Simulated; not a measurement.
# Electron bands of WC, by element

Qusongite (WC) (space group P6̄m2, No. 187), with a = 2.907 Å and c = 2.837 Å. An r²SCAN calculation by the program (a plane-wave cutoff of 500 eV and 18 × 18 × 14 k-points). The size of the dots shows how much of each state lies on each element, as shares of the weight projected on atoms.

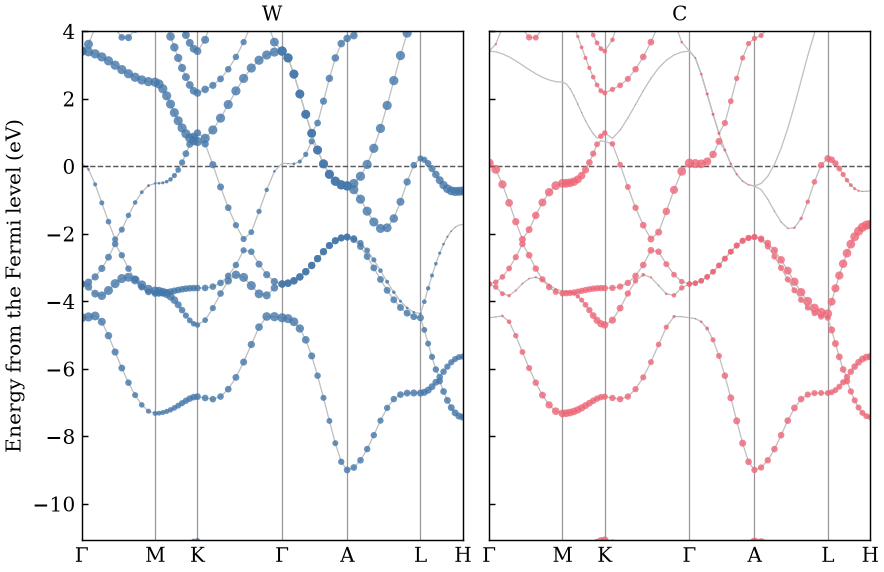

Within 0.3 eV of the Fermi level the states on these lines have 51 % of their weight on C and 49 % on W. The run leaves out spin–orbit coupling, which for W splits and shifts bands noticeably.

Measured cost: 34 s on 2 threads of Arm Neoverse V1, shared host (SCF, bands and DOS, r2SCAN, WC, 2 atoms, k-mesh 18×18×14, cutoff 500 eV, dense mesh 24×24×20).
